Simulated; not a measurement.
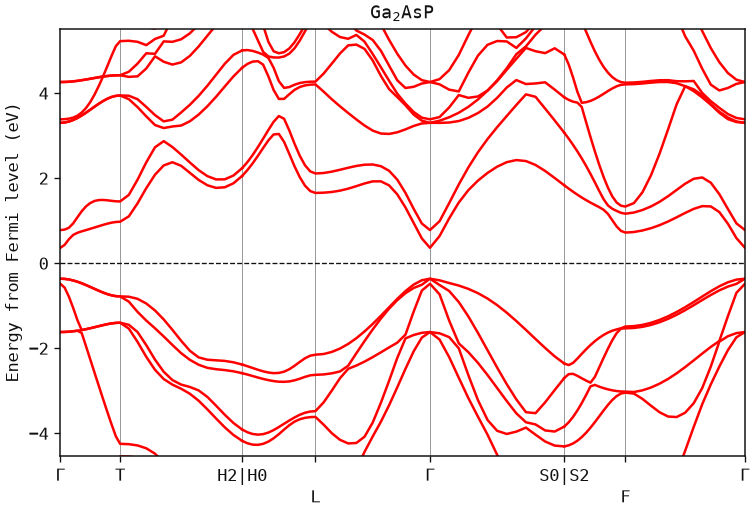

Band structure. Energies are counted from the Fermi level.

What lattice type does the k path imply?

A rhombohedral lattice: the path Γ–T–H2|H0–L–Γ–S0|S2–F–Γ runs through the special points of its Brillouin zone.

System: Ga₂AsP, space group R3m, 4 atoms in the cell; a = 6.89 Å, b = 6.89 Å, c = 6.89 Å, α = 33.53°, β = 33.53°, γ = 33.53°.

Level of theory: DFT PBE, scalar-relativistic, plane waves, PAW, no spin polarisation, 12×12×12 k mesh, 420 eV cutoff, Gaussian smearing of 0.02 eV.

Metal, semiconductor or insulator, and what is the gap?

The material is gapped. The gap along this path is 0.73 eV and direct: both edges lie at Γ.

What are the direct gaps at L, F and T?

The direct gaps are 3.80 eV at L, 2.21 eV at F and 1.76 eV at T.

How many bands meet at the valence-band top?

Two bands meet at the valence-band top at Γ: it is doubly degenerate (spin aside). The next level lies only 0.12 eV lower.

The PBE single point behind this (4 atoms in its input) needed 4 min of wall time on one thread of Intel Xeon Platinum 8259CL (Skylake/Cascade Lake), with a peak memory of 1.2 GiB. The host was shared, and the program was a development build.
